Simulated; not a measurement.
# Molecular dynamics, with input and output: InNH6O3 (part 1 of 2)

The run: molecular dynamics of InNH6O3, SMILES [NH3+][In-]([OH])([OH])[OH]. Method and program: RKS BLYP/def2-SVP.

The geometry comes from this level: PBE0-D4/def2-TZVP. Figures and captions count atoms from 1; the log counts them from 0 in places.

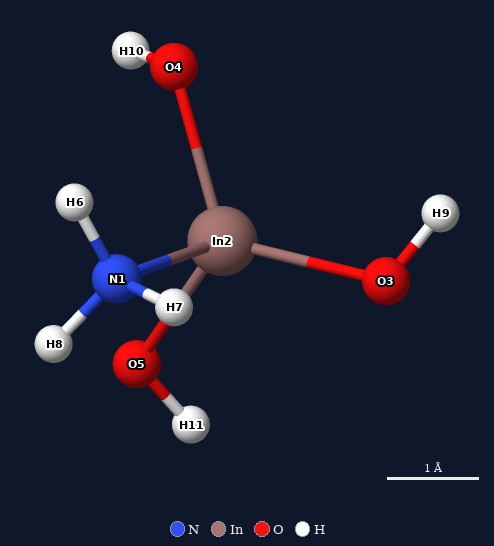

Fig. 1: The structure as given in the input (ball-and-stick view, seen at a tilt; atoms are numbered from 1 in the order of the input). Sticks mark near contacts. Bond lengths as drawn: H–N 1.01 Å, H–O 0.96 Å, In–N 2.30 Å and In–O 2.00 Å.

Input:
```yaml
crystal:
  periodic: [false, false, false]
  atoms:
    - {symbol: N, position_ang: [-1.411092, 0.564873, 0.533378]}
    - {symbol: In, position_ang: [0.605700, -0.247452, -0.223625]}
    - {symbol: O, position_ang: [1.189698, -1.039073, 1.519295]}
    - {symbol: O, position_ang: [1.353922, 1.524076, -0.778196]}
    - {symbol: O, position_ang: [-0.157039, -1.455490, -1.625067]}
    - {symbol: H, position_ang: [-1.435750, 1.573480, 0.433369]}
    - {symbol: H, position_ang: [-1.535209, 0.327089, 1.511083]}
    - {symbol: H, position_ang: [-2.170728, 0.161434, -0.003315]}
    - {symbol: H, position_ang: [2.003661, -0.647378, 1.842424]}
    - {symbol: H, position_ang: [1.555409, 1.557283, -1.715564]}
    - {symbol: H, position_ang: [0.066827, -2.375941, -1.473282]}
basis:
  gaussian: {orbitals: def2-SVP}
hamiltonian: {xc: {name: BLYP}}
md: {timestep: 0.5 fs, n_steps: 50, ensemble: nve, temperature: 1000, initial_velocities: maxwell_boltzmann, seed: 772}
```

Run on 4 threads of Intel Xeon, 15 GiB of memory available, shared host.

Command:
```bash
dft run in.yaml --threads 4 --pin off --events-out ev --progress --plain --max-ram 10444MiB
```

Output:
```
Functional definition: BLYP
  name "BLYP"
  cite "Becke, Phys. Rev. A 38, 3098 (1988) doi:10.1103/PhysRevA.38.3098"
  cite "Lee, Yang & Parr, Phys. Rev. B 37, 785 (1988) doi:10.1103/PhysRevB.37.785"
  parameter beta = 0.0042
  parameter a = 0.04918
  parameter b = 0.132
  parameter c = 0.2533
  parameter d = 0.349
  exchange = b88_x(beta = beta)
  correlation = lyp_c(a = a, b = b, c = c, d = d)
1265 factors; their error is unknown
mean field evaluation 1: about -12868.7016 eV, gradient 1.2e2 eV
mean field evaluation 2: about -12731.7575 eV, gradient 2.6e2 eV
mean field evaluation 4: about -12893.4515 eV, gradient 3.0e1 eV
mean field evaluation 8: about -12895.1910 eV, gradient 2.4e-1 eV
mean field evaluation 16: about -12895.1547 eV, gradient 2.2e-3 eV
mean field -12895.15474107 eV, -473.8881960847 hartree, gradient 1.7e-5 eV, S^2 0.000000; 0 other end points of the search recorded, 0 dependent functions left out
the calculation of the forces begins
reference -12895.15514269 eV, -473.8882108437 hartree; 29, 29 occupied and 83, 83 virtual orbitals, 1265 factors
md step     0: t =     0.00 fs  T =  1000.0 K  F+E_penalty+E_count = -12895.15474107 eV  E_kin = 1.163340 eV  conserved = -12893.99140108 eV  (28 SCF iters)
these checks for a lower state are left out or cut short: starts, cluster_reference, orbital_swaps, neighbouring_geometries, increment
1265 factors; their error is unknown
mean field -12895.09361910 eV, -473.8859498935 hartree, gradient 1.7e-5 eV, S^2 0.000000; 0 other end points of the search recorded, 0 dependent functions left out
the calculation of the forces begins
reference -12895.09402037 eV, -473.8859646400 hartree; 29, 29 occupied and 83, 83 virtual orbitals, 1265 factors
md step     1: t =     0.50 fs  T =   949.1 K  F+E_penalty+E_count = -12895.09361910 eV  E_kin = 1.104139 eV  conserved = -12893.98947999 eV  (30 SCF iters)
[... from here on the SCF iterations and repeated set-up lines of each step are left out, up to the last step ...]
md step     2: t =     1.00 fs  T =   854.4 K  F+E_penalty+E_count = -12894.98023192 eV  E_kin = 0.993986 eV  conserved = -12893.98624611 eV  (30 SCF iters)
md step     3: t =     1.50 fs  T =   755.8 K  F+E_penalty+E_count = -12894.86296174 eV  E_kin = 0.879200 eV  conserved = -12893.98376149 eV  (30 SCF iters)
md step     4: t =     2.00 fs  T =   684.1 K  F+E_penalty+E_count = -12894.77928408 eV  E_kin = 0.795836 eV  conserved = -12893.98344774 eV  (30 SCF iters)
md step     5: t =     2.50 fs  T =   644.7 K  F+E_penalty+E_count = -12894.73485425 eV  E_kin = 0.750041 eV  conserved = -12893.98481361 eV  (30 SCF iters)
md step     6: t =     3.00 fs  T =   622.1 K  F+E_penalty+E_count = -12894.70994415 eV  E_kin = 0.723756 eV  conserved = -12893.98618832 eV  (30 SCF iters)
md step     7: t =     3.50 fs  T =   598.9 K  F+E_penalty+E_count = -12894.68323607 eV  E_kin = 0.696729 eV  conserved = -12893.98650736 eV  (29 SCF iters)
md step     8: t =     4.00 fs  T =   569.3 K  F+E_penalty+E_count = -12894.64816952 eV  E_kin = 0.662251 eV  conserved = -12893.98591889 eV  (31 SCF iters)
md step     9: t =     4.50 fs  T =   538.8 K  F+E_penalty+E_count = -12894.61199796 eV  E_kin = 0.626832 eV  conserved = -12893.98516623 eV  (29 SCF iters)
md step    10: t =     5.00 fs  T =   516.2 K  F+E_penalty+E_count = -12894.58535810 eV  E_kin = 0.600471 eV  conserved = -12893.98488709 eV  (30 SCF iters)
md step    11: t =     5.50 fs  T =   505.0 K  F+E_penalty+E_count = -12894.57277555 eV  E_kin = 0.587494 eV  conserved = -12893.98528154 eV  (30 SCF iters)
md step    12: t =     6.00 fs  T =   501.7 K  F+E_penalty+E_count = -12894.56963753 eV  E_kin = 0.583615 eV  conserved = -12893.98602277 eV  (30 SCF iters)
md step    13: t =     6.50 fs  T =   499.2 K  F+E_penalty+E_count = -12894.56714359 eV  E_kin = 0.580781 eV  conserved = -12893.98636249 eV  (30 SCF iters)
md step    14: t =     7.00 fs  T =   496.3 K  F+E_penalty+E_count = -12894.56308628 eV  E_kin = 0.577408 eV  conserved = -12893.98567794 eV  (29 SCF iters)
md step    15: t =     7.50 fs  T =   503.2 K  F+E_penalty+E_count = -12894.56976335 eV  E_kin = 0.585337 eV  conserved = -12893.98442657 eV  (30 SCF iters)
md step    16: t =     8.00 fs  T =   534.4 K  F+E_penalty+E_count = -12894.60598317 eV  E_kin = 0.621717 eV  conserved = -12893.98426660 eV  (30 SCF iters)
md step    17: t =     8.50 fs  T =   590.8 K  F+E_penalty+E_count = -12894.67350935 eV  E_kin = 0.687345 eV  conserved = -12893.98616388 eV  (30 SCF iters)
md step    18: t =     9.00 fs  T =   649.8 K  F+E_penalty+E_count = -12894.74459921 eV  E_kin = 0.755913 eV  conserved = -12893.98868594 eV  (29 SCF iters)
md step    19: t =     9.50 fs  T =   681.8 K  F+E_penalty+E_count = -12894.78259856 eV  E_kin = 0.793119 eV  conserved = -12893.98947950 eV  (30 SCF iters)
md step    20: t =    10.00 fs  T =   676.7 K  F+E_penalty+E_count = -12894.77522032 eV  E_kin = 0.787253 eV  conserved = -12893.98796774 eV  (30 SCF iters)
md step    21: t =    10.50 fs  T =   651.0 K  F+E_penalty+E_count = -12894.74312029 eV  E_kin = 0.757294 eV  conserved = -12893.98582669 eV  (30 SCF iters)
md step    22: t =    11.00 fs  T =   628.5 K  F+E_penalty+E_count = -12894.71628932 eV  E_kin = 0.731198 eV  conserved = -12893.98509086 eV  (30 SCF iters)
md step    23: t =    11.50 fs  T =   618.0 K  F+E_penalty+E_count = -12894.70496643 eV  E_kin = 0.718906 eV  conserved = -12893.98606074 eV  (31 SCF iters)
md step    24: t =    12.00 fs  T =   608.0 K  F+E_penalty+E_count = -12894.69469810 eV  E_kin = 0.707366 eV  conserved = -12893.98733259 eV  (32 SCF iters)
md step    25: t =    12.50 fs  T =   583.0 K  F+E_penalty+E_count = -12894.66581721 eV  E_kin = 0.678234 eV  conserved = -12893.98758275 eV  (32 SCF iters)
md step    26: t =    13.00 fs  T =   538.4 K  F+E_penalty+E_count = -12894.61301532 eV  E_kin = 0.626357 eV  conserved = -12893.98665831 eV  (32 SCF iters)
md step    27: t =    13.50 fs  T =   484.3 K  F+E_penalty+E_count = -12894.54868449 eV  E_kin = 0.563461 eV  conserved = -12893.98522309 eV  (32 SCF iters)
md step    28: t =    14.00 fs  T =   438.1 K  F+E_penalty+E_count = -12894.49369194 eV  E_kin = 0.509656 eV  conserved = -12893.98403571 eV  (32 SCF iters)
md step    29: t =    14.50 fs  T =   414.6 K  F+E_penalty+E_count = -12894.46589412 eV  E_kin = 0.482312 eV  conserved = -12893.98358215 eV  (32 SCF iters)
md step    30: t =    15.00 fs  T =   419.8 K  F+E_penalty+E_count = -12894.47240750 eV  E_kin = 0.488390 eV  conserved = -12893.98401743 eV  (32 SCF iters)
md step    31: t =    15.50 fs  T =   448.6 K  F+E_penalty+E_count = -12894.50709900 eV  E_kin = 0.521929 eV  conserved = -12893.98517017 eV  (32 SCF iters)
md step    32: t =    16.00 fs  T =   487.3 K  F+E_penalty+E_count = -12894.55339130 eV  E_kin = 0.566861 eV  conserved = -12893.98652995 eV  (31 SCF iters)
md step    33: t =    16.50 fs  T =   520.0 K  F+E_penalty+E_count = -12894.59230427 eV  E_kin = 0.604957 eV  conserved = -12893.98734766 eV  (32 SCF iters)
md step    34: t =    17.00 fs  T =   538.5 K  F+E_penalty+E_count = -12894.61360235 eV  E_kin = 0.626507 eV  conserved = -12893.98709575 eV  (32 SCF iters)
md step    35: t =    17.50 fs  T =   547.3 K  F+E_penalty+E_count = -12894.62288027 eV  E_kin = 0.636739 eV  conserved = -12893.98614086 eV  (31 SCF iters)
md step    36: t =    18.00 fs  T =   558.7 K  F+E_penalty+E_count = -12894.63560264 eV  E_kin = 0.649984 eV  conserved = -12893.98561849 eV  (31 SCF iters)
md step    37: t =    18.50 fs  T =   580.4 K  F+E_penalty+E_count = -12894.66114954 eV  E_kin = 0.675152 eV  conserved = -12893.98599772 eV  (29 SCF iters)
md step    38: t =    19.00 fs  T =   610.3 K  F+E_penalty+E_count = -12894.69631846 eV  E_kin = 0.709930 eV  conserved = -12893.98638846 eV  (31 SCF iters)
md step    39: t =    19.50 fs  T =   645.1 K  F+E_penalty+E_count = -12894.73658809 eV  E_kin = 0.750453 eV  conserved = -12893.98613466 eV  (31 SCF iters)
md step    40: t =    20.00 fs  T =   686.2 K  F+E_penalty+E_count = -12894.78431896 eV  E_kin = 0.798289 eV  conserved = -12893.98602993 eV  (31 SCF iters)
md step    41: t =    20.50 fs  T =   731.8 K  F+E_penalty+E_count = -12894.83833423 eV  E_kin = 0.851359 eV  conserved = -12893.98697561 eV  (31 SCF iters)
md step    42: t =    21.00 fs  T =   768.4 K  F+E_penalty+E_count = -12894.88233323 eV  E_kin = 0.893883 eV  conserved = -12893.98845010 eV  (32 SCF iters)
md step    43: t =    21.50 fs  T =   776.5 K  F+E_penalty+E_count = -12894.89246731 eV  E_kin = 0.903294 eV  conserved = -12893.98917332 eV  (31 SCF iters)
md step    44: t =    22.00 fs  T =   745.5 K  F+E_penalty+E_count = -12894.85579024 eV  E_kin = 0.867246 eV  conserved = -12893.98854453 eV  (32 SCF iters)
md step    45: t =    22.50 fs  T =   681.5 K  F+E_penalty+E_count = -12894.77976895 eV  E_kin = 0.792846 eV  conserved = -12893.98692307 eV  (31 SCF iters)
md step    46: t =    23.00 fs  T =   604.0 K  F+E_penalty+E_count = -12894.68770245 eV  E_kin = 0.702648 eV  conserved = -12893.98505450 eV  (31 SCF iters)
md step    47: t =    23.50 fs  T =   536.4 K  F+E_penalty+E_count = -12894.60761683 eV  E_kin = 0.624039 eV  conserved = -12893.98357764 eV  (32 SCF iters)
md step    48: t =    24.00 fs  T =   497.9 K  F+E_penalty+E_count = -12894.56213088 eV  E_kin = 0.579253 eV  conserved = -12893.98287826 eV  (31 SCF iters)
md step    49: t =    24.50 fs  T =   497.6 K  F+E_penalty+E_count = -12894.56204603 eV  E_kin = 0.578926 eV  conserved = -12893.98312051 eV  (32 SCF iters)
these checks for a lower state are left out or cut short: starts, cluster_reference, orbital_swaps, neighbouring_geometries, increment
1265 factors; their error is unknown
mean field -12894.60357726 eV, -473.8679411881 hartree, gradient 1.4e-5 eV, S^2 0.000000; 0 other end points of the search recorded, 0 dependent functions left out
the calculation of the forces begins
reference -12894.60398030 eV, -473.8679559997 hartree; 29, 29 occupied and 83, 83 virtual orbitals, 1265 factors
1265 factors; their error is unknown
mean field evaluation 416: about -12894.6091 eV, gradient 2.9e0 eV
mean field -12894.60357726 eV, -473.8679411881 hartree, gradient 1.4e-5 eV, S^2 0.000000; 1 other end points of the search recorded, 0 dependent functions left out
the calculation of the forces begins
reference -12894.60398030 eV, -473.8679559997 hartree; 29, 29 occupied and 83, 83 virtual orbitals, 1265 factors
md step    50: t =    25.00 fs  T =   532.3 K  F+E_penalty+E_count = -12894.60357726 eV  E_kin = 0.619294 eV  conserved = -12893.98428331 eV  (30 SCF iters)
```

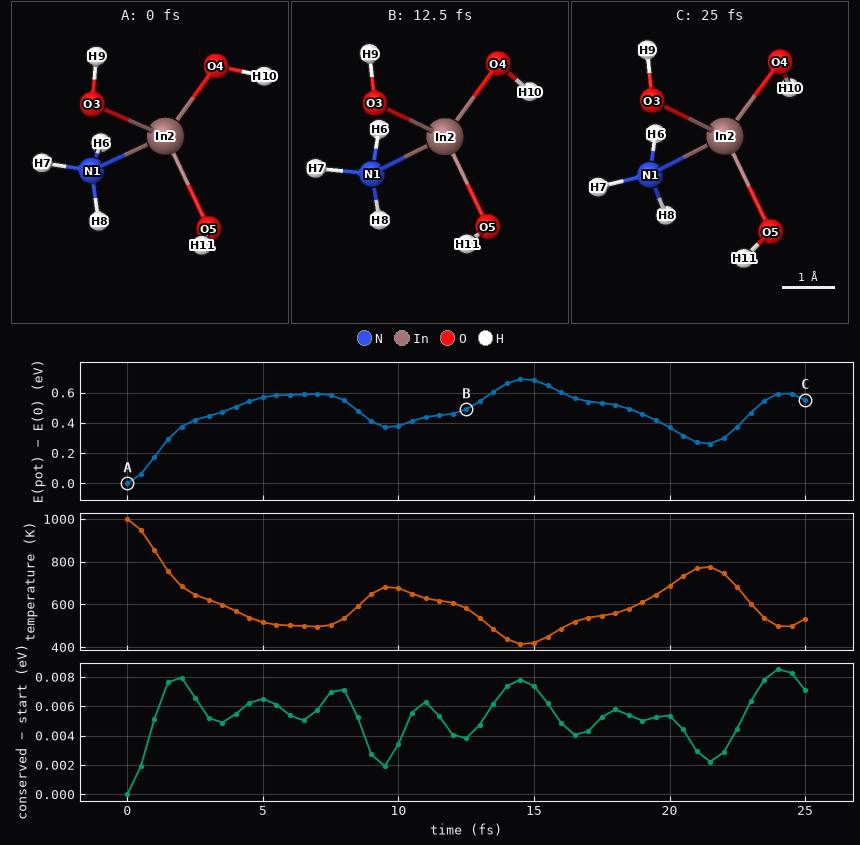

Fig. 2: Frames of the molecular dynamics (ball-and-stick, seen at a tilt) above the curves, on which the letters mark them. The trajectory kept here has 51 frames over 25 fs. The temperature starts at 1000 K, ranges from 415 to 1000 K and averages 572 K over the second half. The potential energy ends 0.551 eV above its first value. The conserved quantity stays within 0.0085 eV. After an unweighted best fit of the last frame on the first, the root-mean-square displacement is 0.39 Å, and H10 has moved furthest (0.78 Å).

```
Total energy: -12894.60398030 eV, -473.8679559997 hartree
Atom 0 at    -1.508017     0.567845     0.506902 Å, force    -1.929026     1.568955    -0.530737 eV/Å
Atom 1 at     0.611136    -0.257782    -0.216623 Å, force     0.334157    -0.106425    -0.365524 eV/Å
Atom 2 at     1.286392    -1.066587     1.565358 Å, force     0.704016     1.502103     0.480906 eV/Å
Atom 3 at     1.452499     1.580286    -0.827946 Å, force    -0.844320    -0.445125     0.140049 eV/Å
Atom 4 at    -0.188129    -1.478019    -1.683323 Å, force    -0.311241    -2.239001     1.040442 eV/Å
Atom 5 at    -1.309286     1.628819     0.588556 Å, force    -0.120684    -1.685429     1.020399 eV/Å
Atom 6 at    -1.907063     0.072880     1.385339 Å, force     0.735832     1.410830    -1.240346 eV/Å
Atom 7 at    -2.328127     0.684731    -0.195296 Å, force     1.232105    -1.021463     0.961468 eV/Å
Atom 8 at     1.801798    -0.287993     1.983413 Å, force    -0.751775    -1.377337    -0.602076 eV/Å
Atom 9 at     0.696862     1.971490    -1.333961 Å, force     0.459980    -0.032715     0.024005 eV/Å
Atom 10 at    -0.348155    -2.436445    -1.279839 Å, force     0.490955     2.425606    -0.928585 eV/Å
Dipole moment:    -1.120904     0.456658     0.457818 e Å
```

Trajectory as extended XYZ (Å, eV, eV/Å), 19 of the 51 frames kept, from step=0 to step=50:
```
11
Properties=species:S:1:pos:R:3:forces:R:3 step=0 time_fs=0.0 energy=-12895.15474 temperature=1000.0
N    -1.4111    0.5649    0.5334    0.1970  -0.0803  -0.0740
In    0.6057   -0.2475   -0.2236    0.2860  -0.1143  -0.1073
O     1.1897   -1.0391    1.5193   -0.5395  -0.7589   0.5914
O     1.3539    1.5241   -0.7782    0.1345   0.8862   0.6414
O    -0.1570   -1.4555   -1.6251   -0.6531   0.2949  -0.8383
H    -1.4358    1.5735    0.4334   -0.0239   0.6830  -0.0698
H    -1.5352    0.3271    1.5111   -0.0874  -0.1545   0.6641
H    -2.1707    0.1614   -0.0033   -0.5194  -0.2738  -0.3576
H     2.0037   -0.6474    1.8424    0.7671   0.3786   0.2503
H     1.5554    1.5573   -1.7156    0.1896  -0.0225  -0.8705
H     0.0668   -2.3759   -1.4733    0.2490  -0.8383   0.1702
11
Properties=species:S:1:pos:R:3:forces:R:3 step=3 time_fs=1.5 energy=-12894.86296 temperature=755.8
N    -1.4106    0.5619    0.5290   -0.5291  -0.6675   1.9153
In    0.6051   -0.2496   -0.2229    0.3091   0.1929  -0.1598
O     1.1928   -1.0338    1.5079   -1.6584  -1.4692   0.2120
O     1.3610    1.5229   -0.7776    0.2715   0.8875  -0.0505
O    -0.1518   -1.4469   -1.6157   -1.2388   2.7245  -1.5368
H    -1.4114    1.5753    0.3658    0.1389   0.2976   0.6671
H    -1.5684    0.2416    1.5691    0.3292   1.1557  -2.0962
H    -2.2067    0.2328   -0.0138   -0.3527  -0.5323  -0.2760
H     1.9640   -0.6372    1.8553    1.9480   1.0070   0.8124
H     1.4811    1.5916   -1.7420    0.0173  -0.0742  -0.1342
H     0.0397   -2.3241   -1.4384    0.7652  -3.5220   0.6467
```
